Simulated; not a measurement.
# SiC (F-43m): convergence test of the k-point mesh

How fine a k-point mesh does SiC (F-43m) need? The task is a convergence test of the k-point mesh, for SiC (F-43m).

All numbers are computed with the Python package of the program. Level of theory: DFT PBEsol, plane waves, PAW.

### Step 1. The system

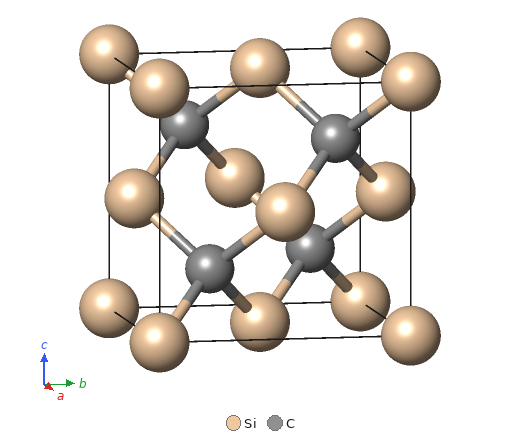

The starting structure, viewed slightly off an axis; silicon light orange, carbon grey. The cell is the conventional one. Atoms on cell faces are repeated.

No structure file is read: the coordinates are typed or built in the script.

### Step 2. The code

Input file kconv.py:

```python
import warnings

import dft as az
import matplotlib.pyplot as plt

XC = 'PBEsol'
OCCUPATIONS = 'fixed'


def main() -> None:
    warnings.simplefilter('ignore', az.DeckWarning)

    lattice = az.Lattice.of(
        [0.0, 2.179, 2.179],
        [2.179, 0.0, 2.179],
        [2.179, 2.179, 0.0],
    )
    sites = [
        ('Si', [0.0, 0.0, 0.0]),
        ('C', [0.25, 0.25, 0.25]),
    ]
    crystal = az.Crystal(lattice=lattice)
    for symbol, position in sites:
        crystal = crystal.atom(symbol, position)

    model = crystal.calculation().functional(XC).basis(17 * az.Ha).occupations(OCCUPATIONS)

    rows = []
    for value in [(4, 4, 4), (6, 6, 6), (8, 8, 8), (10, 10, 10), (12, 12, 12)]:
        report = model.kpoints(mesh=value).run().report
        rows.append((value, report['free_energy_ev'] / len(report['lattice']['sites']), report['n_iterations'], report['n_kpoints']))

    print('        mesh   F/atom (eV)    iterations      k-points')
    for row in rows:
        print(f'{str(row[0]):>12s}  {row[1]:12.5f}  {row[2]:12d}  {row[3]:12d}')

    for row in rows[:-1]:
        shift = 1000 * (row[1] - rows[-1][1])
        print(f'{row[0]}: {shift:+.2f} meV/atom' + ('  (within 2 meV)' if abs(shift) < 2 else ''))
    plt.figure(figsize=(4.5, 3))
    plt.plot([str(row[0]) for row in rows], [1000 * (row[1] - rows[-1][1]) for row in rows], 'o-')
    plt.xlabel('mesh')
    plt.ylabel('F - F(last) (meV/atom)')
    plt.tight_layout()
    plt.savefig('kconv.png', dpi=100)


if __name__ == '__main__':
    main()
```

### Step 3. The run

Run with:

```bash
$ python kconv.py
```

What it wrote:

```text
        mesh   F/atom (eV)    iterations      k-points
   (4, 4, 4)    -434.28895             6             8
   (6, 6, 6)    -434.34873             6            16
   (8, 8, 8)    -434.35379             6            29
(10, 10, 10)    -434.35435             6            47
(12, 12, 12)    -434.35443             6            72
(4, 4, 4): +65.48 meV/atom
(6, 6, 6): +5.70 meV/atom
(8, 8, 8): +0.64 meV/atom  (within 2 meV)
(10, 10, 10): +0.08 meV/atom  (within 2 meV)
```

Run time: 4.9 s. Hardware: 1 thread of Arm Neoverse V1, shared host; peak memory 0.37 GiB.

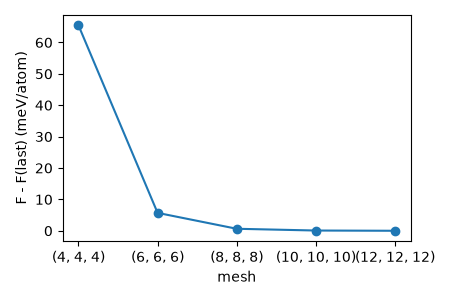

The script's own figure, kconv.png.

### Step 4. Run by run

One row for each of the 5 runs:

```
run        k mesh  energy from run 5 (meV/atom)  gap on the mesh (eV)  SCF cycles  CPU time (s)
  1     [4, 4, 4]                         65.48                  1.19           6           0.3
  2     [6, 6, 6]                          5.70                  1.24           6          0.33
  3     [8, 8, 8]                          0.64                  1.24           6          0.54
  4  [10, 10, 10]                          0.08                  1.24           6          0.82
  5  [12, 12, 12]                          0.00                  1.24           6           1.2
```

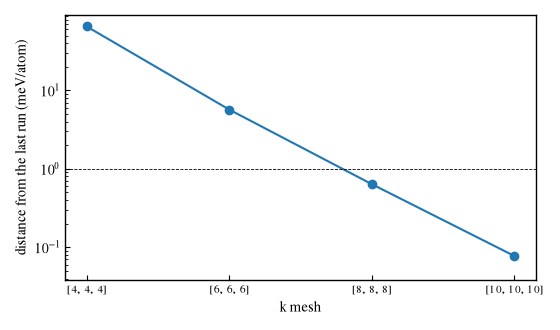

How far each run lies from the last one; the dashed line marks 1 meV/atom.

### Step 5. Results

| quantity | value |
| --- | --- |
| runs compared | 5 |
| last run but one, from the last | +0.08 meV/atom |
| within 5 meV/atom of the last run from | [8, 8, 8] |

In words: From 8×8×8 on it stays within 2 meV an atom of the value at 12×12×12; the first row (4×4×4) is off by 65.5 meV and the last but one by 0.08 meV. Shifts are counted from the finest mesh, which is itself no proven limit.
